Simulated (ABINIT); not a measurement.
## Beyond one shot: BiOBr (P4/nmm)

Aim: iterate the self-energy on BiOBr (P4/nmm) and follow the gap from cycle to cycle.

Program: ABINIT 10.8.3. Level of theory: PBEsol and many-body steps on it, plane waves. Results are calculated unless marked as measured.

The database entry behind the starting cell differs from later determinations by our own check (0.1 to 0.3 % short, probably kX units), so it need not match the best structure at ambient conditions.

**1. Starting point**

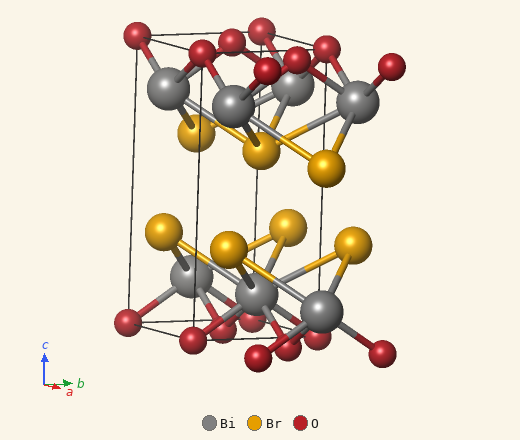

Start, viewed slightly off an axis; bismuth grey, bromine orange, oxygen red. 2×1×1 cells are drawn. Some periodic images of atoms are drawn too.

As a file:

```cif
data_structure
_symmetry_space_group_name_H-M 'P 1'
_symmetry_Int_Tables_number 1
_cell_length_a 3.9160
_cell_length_b 3.9160
_cell_length_c 8.0770
_cell_angle_alpha 90.000
_cell_angle_beta 90.000
_cell_angle_gamma 90.000
_cell_volume 123.86
loop_
_atom_site_label
_atom_site_type_symbol
_atom_site_fract_x
_atom_site_fract_y
_atom_site_fract_z
_atom_site_occupancy
Bi1 Bi 0.00000 0.50000 0.15400 1
Bi2 Bi 0.50000 0.00000 0.84600 1
Br3 Br 0.00000 0.50000 0.65300 1
Br4 Br 0.50000 0.00000 0.34700 1
O5 O 0.00000 0.00000 0.00000 1
O6 O 0.50000 0.50000 0.00000 1
```

The cell and positions come from the Crystallography Open Database and are kept as given unless a step says otherwise. Spin-orbit coupling is left out unless a step names it.

**2. Empty states on the mesh, 4×4×2 mesh, 146 bands**

This step: ABINIT 10.8.3; DFT, PBEsol, plane waves, norm-conserving pseudopotentials.

The sums over transitions need many empty states on a uniform mesh; this step solves for them.

Contents of run.abi:

```
acell 3*1.0 Angstrom
rprim 
  3.916000000000 0.000000000000 0.000000000000
  0.000000000000 3.916000000000 0.000000000000
  0.000000000000 0.000000000000 8.077000000000
ntypat 3
znucl 83 35 8
natom 6
typat 1 1 2 2 3 3
xred 
  0.000000000000 0.500000000000 0.154000000000
  0.500000000000 0.000000000000 0.846000000000
  0.000000000000 0.500000000000 0.653000000000
  0.500000000000 0.000000000000 0.347000000000
  0.000000000000 0.000000000000 0.000000000000
  0.500000000000 0.500000000000 0.000000000000
pp_dirpath "pseudos"
pseudos "Bi.upf, Br.upf, O.upf"
ecut 42
ngkpt 4 4 2
nshiftk 1
shiftk 0 0 0
kptopt 1
chksymbreak 0
iscf -2
irdden 1
istwfk *1
nband 146
nbdbuf 12
tolwfr 1e-09
nstep 60
prtvol 0
indata_prefix "in"
outdata_prefix "out"
tmpdata_prefix "tmp"
```

Command:

```
> OMP_NUM_THREADS=1 mpirun -n 4 abinit run.abi > log
```

Numbers of over 12 decimals in the logs are rounded to 6 here.

Output:

```text
.Version 10.8.3 of ABINIT. v10.8.2 released Aug 2026.

 Symmetries : space group P4/n m m (#129); Bravais tP (primitive tetrag.)
[... echo of the input left out ...]
== DATASET  1 ==================================================================
-   mpi_nproc: 4, omp_nthreads: 1 (-1 if OMP is not activated)

--- !DatasetInfo
iteration_state: {dtset: 1, }
dimensions: {natom: 6, nkpt: 12, mband: 146, nsppol: 1, nspinor: 1, nspden: 1, mpw: 10904, }
cutoff_energies: {ecut:  42.0, pawecutdg:  -1.0, }
[...]
1.64538    1.65042    1.65306    1.65306    1.67317    1.69778    1.72540    1.72540
   1.73222    1.73648    1.74109    1.74109    1.76447    1.76447    1.76616    1.77422
   1.77935    1.81434
 prteigrs : prtvol=0 or 1, do not print more k-points.

== END DATASET(S) ==============================================================
================================================================================

 -outvars: echo values of variables after computation  --------
            nband         146
             nkpt          12
          spgroup         129
 [... the other variables as echoed above ...]

 Calculation completed.
```

Run time: 2.7 min. Hardware: 4 MPI ranks of Arm Neoverse V2, shared host; peak memory 0.69 GiB; 11 min of CPU time.

Numbers from this step:

* gap: 2.207 eV
* k of the valence top: 0.5, 0, 0.5
* k of the conduction bottom: 0, 0, 0.5
* least direct gap: 2.272 eV
* k points computed: 12
* lowest point of the top converged band, above the valence top: 39.54 eV

On this mesh the gap is 2.207 eV.

The density comes from a self-consistent run that is not shown.

**3. Screening, 4×4×2 mesh, 134 bands, screening to 103.4 eV**

The RPA dielectric matrix is built and inverted for each q.

This step: RPA screening on PBEsol, plane waves, norm-conserving pseudopotentials.

Changes to run.abi since step 2:

```diff
@@ -24,10 +24,11 @@
 chksymbreak 0
-iscf -2
-irdden 1
 istwfk *1
-nband 146
-nbdbuf 12
-tolwfr 1e-09
-nstep 60
-prtvol 0
+occopt 1
+irdwfk 1
+optdriver 3
+nband 134
+ecuteps 3.8
+inclvkb 2
+awtr 1
+symchi 1
 indata_prefix "in"
```

Output:

```text
.Version 10.8.3 of ABINIT. v10.8.2 released Aug 2026.

 Symmetries : space group P4/n m m (#129); Bravais tP (primitive tetrag.)
[... echo of the input left out ...]
== DATASET  1 ==================================================================
-   mpi_nproc: 4, omp_nthreads: 1 (-1 if OMP is not activated)

--- !DatasetInfo
iteration_state: {dtset: 1, }
dimensions: {natom: 6, nkpt: 12, mband: 134, nsppol: 1, nspinor: 1, nspden: 1, mpw: 10904, }
cutoff_energies: {ecut:  42.0, pawecutdg:  -1.0, }
electrons: {nelect:   9.20000000E+01, charge:   0.00000000E+00, occopt:   1.00000000E+00, tsmear:   1.00000000E-02, }

 SCREENING: Calculation of the susceptibility and dielectric matrices

 Based on a program developped by R.W. Godby, V. Olevano, G. Onida, and L. Reining.
 Incorporated in ABINIT by V. Olevano, G.-M. Rignanese, and M. Torrent.
.Using double precision arithmetic ; gwpc =  8

[... cell and pseudopotentials left out ...]
--------------------------------------------------------------------------------

 ==== K-mesh for the wavefunctions ====
 Number of points in the irreducible wedge :    12
[... list of points left out ...]
 Together with 16 symmetry operations and time-reversal symmetry
 yields    32 points in the full Brillouin Zone.

 ==== Q-mesh for the screening function ====
 Number of points in the irreducible wedge :    12
[... list of points left out ...]
 Together with 16 symmetry operations and time-reversal symmetry
 yields    32 points in the full Brillouin Zone.

 setmesh: FFT mesh size selected  =    30x   30x   60
          total number of points  =        54000

 vcoul_init : cutoff-mode = AUXILIARY_FUNCTION
 q-points for optical limit:   1
     1)      0.000010    0.000020    0.000030

- screening: taking advantage of time-reversal symmetry
- Maximum band index for partially occupied states nbvw = 46
- Remaining bands to be divided among processors   nbcw = 88
- Number of bands treated by each node ~22

 Number of electrons calculated from density =   92.0000; Expected =   92.0000
 average of density, n =  0.110067
 r_s =    1.2944
 omega_plasma =   32.0025 [eV]

 calculating chi0 at frequencies [eV] :
  1    0.000000E+00    0.000000E+00
  2    0.000000E+00    3.200247E+01

--------------------------------------------------------------------------------
  q-point number  1        q = ( 0.000000, 0.000000, 0.000000) [r.l.u.]
--------------------------------------------------------------------------------
[... chi0 elements left out ...]
 For q-point:  0.000010 0.000020 0.000030
  dielectric constant =   6.7910
  dielectric constant without local fields =   7.7253

  Average fulfillment of the sum rule on Im[epsilon] for q-point    1 :     47.56  [%]
[... wings left out ...]
  q-point number  2        q = ( 0.250000, 0.000000, 0.000000) [r.l.u.]
--------------------------------------------------------------------------------
[... chi0 elements left out ...]
  Average fulfillment of the sum rule on Im[epsilon] for q-point    2 :     54.50  [%]

 [... 10 further q-points ...]
```

It took 4.4 min on 4 MPI ranks; peak memory 3.8 GiB.

Numbers from this step:

```yaml
eps_infinity_with_local_fields_on_this_mesh_along_the_program_s_q_direction: 6.791
the_same_without_local_fields: 7.725
plasma_frequency: 32.00 eV
plane_waves_in_the_screening_matrix: 305
```

Local fields lower ε∞ by 12 %. On a Γ-centred mesh this coarse the value itself is usually too large, while a short band sum pulls it down.

**4. G0W0**

The self-energy is evaluated for the states that the input lists, and the levels follow from it, in one-shot runs by the linearised quasiparticle equation.

This step: G0W0 on PBEsol, plane waves, norm-conserving pseudopotentials.

Changes to run.abi since step 3:

```diff
@@ -27,8 +27,19 @@
 irdwfk 1
-optdriver 3
+optdriver 4
 nband 134
+gwcalctyp 0
+ecutsigx 42
+symsigma 1
+nkptgw 3
+kptgw 
+  0.5000000000 0.0000000000 0.5000000000
+  0.0000000000 0.0000000000 0.5000000000
+  0.0000000000 0.0000000000 0.0000000000
+bdgw 
+  45 48
+  44 48
+  44 48
 ecuteps 3.8
-inclvkb 2
-awtr 1
-symchi 1
+irdscr 1
+ppmodel 1
 indata_prefix "in"
```

Output:

```text
.Version 10.8.3 of ABINIT. v10.8.2 released Aug 2026.

 Symmetries : space group P4/n m m (#129); Bravais tP (primitive tetrag.)
[... echo of the input left out ...]
== DATASET  1 ==================================================================
-   mpi_nproc: 4, omp_nthreads: 1 (-1 if OMP is not activated)

--- !DatasetInfo
iteration_state: {dtset: 1, }
dimensions: {natom: 6, nkpt: 12, mband: 134, nsppol: 1, nspinor: 1, nspden: 1, mpw: 10904, }
cutoff_energies: {ecut:  42.0, pawecutdg:  -1.0, }
electrons: {nelect:   9.20000000E+01, charge:   0.00000000E+00, occopt:   1.00000000E+00, tsmear:   1.00000000E-02, }

 SIGMA: Calculation of the GW corrections

 Based on a program developped by R.W. Godby, V. Olevano, G. Onida, and L. Reining.
 Incorporated in ABINIT by V. Olevano, G.-M. Rignanese, and M. Torrent.
.Using double precision arithmetic ; gwpc =  8

[... cell and pseudopotentials left out ...]
--------------------------------------------------------------------------------

 ==== K-mesh for the wavefunctions ====
 Number of points in the irreducible wedge :    12
[... list of points left out ...]
 Together with 16 symmetry operations and time-reversal symmetry
 yields    32 points in the full Brillouin Zone.

 ==== Q-mesh for screening function ====
 Number of points in the irreducible wedge :    12
[... list of points left out ...]
 Together with 16 symmetry operations and time-reversal symmetry
 yields    32 points in the full Brillouin Zone.

 vcoul_init : cutoff-mode = AUXILIARY_FUNCTION
 q-points for optical limit:   1
     1)      0.000010    0.000020    0.000030
 setmesh: FFT mesh size selected  =    48x   48x   96
          total number of points  =       221184

 Number of electrons calculated from density =   92.0000; Expected =   92.0000
 average of density, n =  0.110067
 r_s =    1.2944
 omega_plasma =   32.0025 [eV]

 === KS Band Gaps ===
  >>>> For spin  1
   Minimum direct gap =   2.2719 [eV], located at k-point      :   0.0000  0.0000  0.5000
   Fundamental gap    =   2.2071 [eV], Top of valence bands at :   0.5000  0.0000  0.5000
                                       Bottom of conduction at :   0.0000  0.0000  0.5000
 SIGMA fundamental parameters:
 PLASMON POLE MODEL  1
 number of plane-waves for SigmaX                10817
 number of plane-waves for SigmaC and W            305
 number of plane-waves for wavefunctions         10817
 number of bands                                   134
 number of independent spin polarizations            1
 number of spinorial components                      1
 number of k-points in IBZ                          12
 number of q-points in IBZ                          12
 number of symmetry operations                      16
 number of k-points in BZ                           32
 number of q-points in BZ                           32
 number of frequencies for dSigma/dE                 9
 frequency step for dSigma/dE [eV]                0.25
 number of omega for Sigma on real axis              0
 max omega for Sigma on real axis  [eV]           0.00
 zcut for avoiding poles [eV]                     0.10

 EPSILON^-1 parameters (SCR file):
 dimension of the eps^-1 matrix on file            305
 dimension of the eps^-1 matrix used               305
 number of plane-waves for wavefunctions         10817
 number of bands                                   134
 number of q-points in IBZ                          12
 number of frequencies                               2
 number of real frequencies                          1
 number of imag frequencies                          1

 matrix elements of self-energy operator (all in [eV])

 Perturbative Calculation

--- !SelfEnergy_ee
iteration_state: {dtset: 1, }
kpoint     : [   0.500,    0.000,    0.500, ]
spin       : 1
KS_gap     :    4.212
QP_gap     :    5.773
Delta_QP_KS:    1.562
data: !SigmaeeData |
     Band     E0 <VxcDFT>   SigX SigC(E0)      Z dSigC/dE  Sig(E)    E-E0       E
       45   5.246 -16.544 -20.520   3.126   0.801  -0.248 -17.224  -0.681   4.565
       46   5.246 -16.544 -20.520   3.126   0.801  -0.248 -17.224  -0.681   4.565
       47   9.457 -13.750  -9.801  -2.880   0.824  -0.214 -12.869   0.881  10.338
       48   9.457 -13.750  -9.801  -2.880   0.824  -0.214 -12.869   0.881  10.338

--- !SelfEnergy_ee
iteration_state: {dtset: 1, }
kpoint     : [   0.000,    0.000,    0.500, ]
spin       : 1
KS_gap     :    2.272
QP_gap     :    4.200
Delta_QP_KS:    1.929
data: !SigmaeeData |
     Band     E0 <VxcDFT>   SigX SigC(E0)      Z dSigC/dE  Sig(E)    E-E0       E
       44   4.868 -15.230 -19.922   3.205   0.806  -0.241 -16.428  -1.198   3.670
       45   4.868 -15.230 -19.922   3.205   0.806  -0.241 -16.428  -1.198   3.670
[...]
--- !SelfEnergy_ee
iteration_state: {dtset: 1, }
kpoint     : [   0.000,    0.000,    0.000, ]
spin       : 1
KS_gap     :    3.009
QP_gap     :    4.879
Delta_QP_KS:    1.871
data: !SigmaeeData |
     Band     E0 <VxcDFT>   SigX SigC(E0)      Z dSigC/dE  Sig(E)    E-E0       E
[...]
46   4.642 -14.404 -18.341   2.666   0.814  -0.228 -15.439  -1.035   3.606
       47   7.650 -12.999  -9.054  -2.941   0.832  -0.201 -12.163   0.836   8.486
       48   8.580 -13.313  -9.741  -2.725   0.830  -0.205 -12.610   0.703   9.282

== END DATASET(S) ==============================================================
================================================================================

 -outvars: echo values of variables after computation  --------
           etotal      0.0000000000E+00
            nband         134
             nkpt          12
          spgroup         129
 [... the other variables as echoed above ...]

 Calculation completed.
```

Elapsed: 37 s, on 4 MPI ranks; peak memory 3.2 GiB.

Numbers from this step:

| Quantity | Value |
| --- | --- |
| G0W0 gap on the points computed | 3.631 eV |
| starting gap on the mesh | 2.207 eV |
| k of the valence top | 0.5, 0, 0.5 |
| k of the conduction bottom | 0, 0, 0.5 |
| Z at the valence top | 0.801 |
| Z at the conduction bottom | 0.834 |
| least direct G0W0 gap on the computed points | 4.200 eV |

The gap on the mesh goes from 2.21 eV to 3.63 eV, a correction of +1.42 eV.

**5. evGW0, cycle 1**

This step: evGW0 on PBEsol, plane waves, norm-conserving pseudopotentials.

Changes to run.abi since step 4:

```diff
@@ -29,14 +29,32 @@
 nband 134
-gwcalctyp 0
+gwcalctyp 10
 ecutsigx 42
 symsigma 1
-nkptgw 3
+nkptgw 12
 kptgw 
+  0.0000000000 0.0000000000 0.0000000000
+  0.2500000000 0.0000000000 0.0000000000
+  0.5000000000 0.0000000000 0.0000000000
+  0.2500000000 0.2500000000 0.0000000000
+  0.5000000000 0.2500000000 0.0000000000
+  0.5000000000 0.5000000000 0.0000000000
+  0.0000000000 0.0000000000 0.5000000000
+  0.2500000000 0.0000000000 0.5000000000
   0.5000000000 0.0000000000 0.5000000000
-  0.0000000000 0.0000000000 0.5000000000
-  0.0000000000 0.0000000000 0.0000000000
+  0.2500000000 0.2500000000 0.5000000000
+  0.5000000000 0.2500000000 0.5000000000
+  0.5000000000 0.5000000000 0.5000000000
 bdgw 
-  45 48
-  44 48
-  44 48
+  33 52
+  33 52
+  33 52
+  33 52
+  33 52
+  33 52
+  33 52
+  33 52
+  33 52
+  33 52
+  33 52
+  33 52
 ecuteps 3.8
```

Output:

```text
.Version 10.8.3 of ABINIT. v10.8.2 released Aug 2026.

 Symmetries : space group P4/n m m (#129); Bravais tP (primitive tetrag.)
[... echo of the input left out ...]
== DATASET  1 ==================================================================
-   mpi_nproc: 4, omp_nthreads: 1 (-1 if OMP is not activated)

--- !DatasetInfo
iteration_state: {dtset: 1, }
dimensions: {natom: 6, nkpt: 12, mband: 134, nsppol: 1, nspinor: 1, nspden: 1, mpw: 10904, }
cutoff_energies: {ecut:  42.0, pawecutdg:  -1.0, }
electrons: {nelect:   9.20000000E+01, charge:   0.00000000E+00, occopt:   1.00000000E+00, tsmear:   1.00000000E-02, }

 SIGMA: Calculation of the GW corrections

 Based on a program developped by R.W. Godby, V. Olevano, G. Onida, and L. Reining.
 Incorporated in ABINIT by V. Olevano, G.-M. Rignanese, and M. Torrent.
.Using double precision arithmetic ; gwpc =  8

[... cell and pseudopotentials left out ...]
--------------------------------------------------------------------------------

 ==== K-mesh for the wavefunctions ====
 Number of points in the irreducible wedge :    12
[... list of points left out ...]
 Together with 16 symmetry operations and time-reversal symmetry
 yields    32 points in the full Brillouin Zone.

 ==== Q-mesh for screening function ====
 Number of points in the irreducible wedge :    12
[... list of points left out ...]
 Together with 16 symmetry operations and time-reversal symmetry
 yields    32 points in the full Brillouin Zone.

 vcoul_init : cutoff-mode = AUXILIARY_FUNCTION
 q-points for optical limit:   1
     1)      0.000010    0.000020    0.000030
 setmesh: FFT mesh size selected  =    48x   48x   96
          total number of points  =       221184

 Number of electrons calculated from density =   92.0000; Expected =   92.0000
[...]
spin       : 1
KS_gap     :    4.093
QP_gap     :    6.039
Delta_QP_KS:    1.945
data: !SigmaeeData |
     Band     E_DFT   <VxcDFT>   E(N-1)  <Hhartree>   SigX  SigC[E(N-1)]    Z     dSigC/dE  Sig[E(N)]  DeltaE  E(N)_pert E(N)_diago
[...]
--- !SelfEnergy_ee
iteration_state: {dtset: 1, }
kpoint     : [   0.500,    0.500,    0.500, ]
spin       : 1
KS_gap     :    5.015
QP_gap     :    5.458
Delta_QP_KS:    0.443
data: !SigmaeeData |
     Band     E_DFT   <VxcDFT>   E(N-1)  <Hhartree>   SigX  SigC[E(N-1)]    Z     dSigC/dE  Sig[E(N)]  DeltaE  E(N)_pert E(N)_diago
[...]
51    11.020   -14.769    11.020    25.789   -10.159    -3.113     0.810    -0.234   -13.556     1.214    12.234    12.517
       52    11.020   -14.769    11.020    25.789   -10.159    -3.113     0.810    -0.234   -13.556     1.214    12.234    12.518

 New Fermi energy :        2.384610E-01 Ha ,    6.488854E+00 eV

 === QP Band Gaps ===
  >>>> For spin  1
   Minimum direct gap =   3.9663 [eV], located at k-point      :   0.0000  0.0000  0.5000
   Fundamental gap    =   3.7111 [eV], Top of valence bands at :   0.5000  0.5000  0.0000
                                       Bottom of conduction at :   0.0000  0.0000  0.5000

 writing QP data on file : out_QPS

 Convergence of QP corrections
 >>>>> For spin  1 <<<<<
.  kptgw no:  1; Maximum DeltaE = (   0.000   0.000) for band index: 19
.  kptgw no:  2; Maximum DeltaE = (  -1.290  -0.000) for band index: 20
.  kptgw no:  3; Maximum DeltaE = (   1.327   0.000) for band index: 11
[...]
.  kptgw no: 11; Maximum DeltaE = (  -0.889  -0.000) for band index: 19
.  kptgw no: 12; Maximum DeltaE = (   1.168  -0.000) for band index: 11

== END DATASET(S) ==============================================================
================================================================================

 -outvars: echo values of variables after computation  --------
           etotal      0.0000000000E+00
            nband         134
             nkpt          12
          spgroup         129
 [... the other variables as echoed above ...]

 Calculation completed.
```

The job ended after 12 min (4 MPI ranks; peak memory 6.1 GiB).

This step gave:

| Property | Result |
| --- | --- |
| quasiparticle gap on the mesh | 3.711 eV |
| gap of the density functional on the mesh | 2.207 eV |
| k of the valence top | 0.5, 0.5, 0 |
| k of the conduction bottom | 0, 0, 0.5 |
| Z at the valence top | 0.805 |
| Z at the conduction bottom | 0.834 |
| least direct quasiparticle gap on the computed points | 3.966 eV |

Against G0W0 in ABINIT (4×4×2 mesh, 134 bands, screening to 103.4 eV, Godby-Needs plasmon pole), the gap moves by +0.080 eV. This first cycle still uses the starting levels; it takes the full correction, at all points of the mesh, and its linearised value is 3.550 eV, which differs from the one-shot value, so the two runs differ in points or set-up as well.

[end of part 1 of 3]

[Paths, hosts, dates, memory and timing lines, banners, echoed tables and standing remarks are left out of the program output.]

[Logs are printed without paths, hosts, clocks, repeated set-up lines and the standing remarks that a program may print on its own settings, such as how far it seeks lower states.]

[Runs of the session that timed out or met a known fault of the program may be left out.]

[Hosts, paths, dates, database ids (printed as entryN), source tags and the programs' standing remarks are cut or masked in the printed files.]

[G0W0 gaps are taken among the corrected bands and points alone; a level outside them can change the order at an edge.]

[Where the unnamed code stands beside ABINIT at settings called matched, ABINIT's density can come from a denser mesh and the files from another edition; pairs whose starting gaps differed by over 0.03 eV were left out, so agreement reads better than it is.]
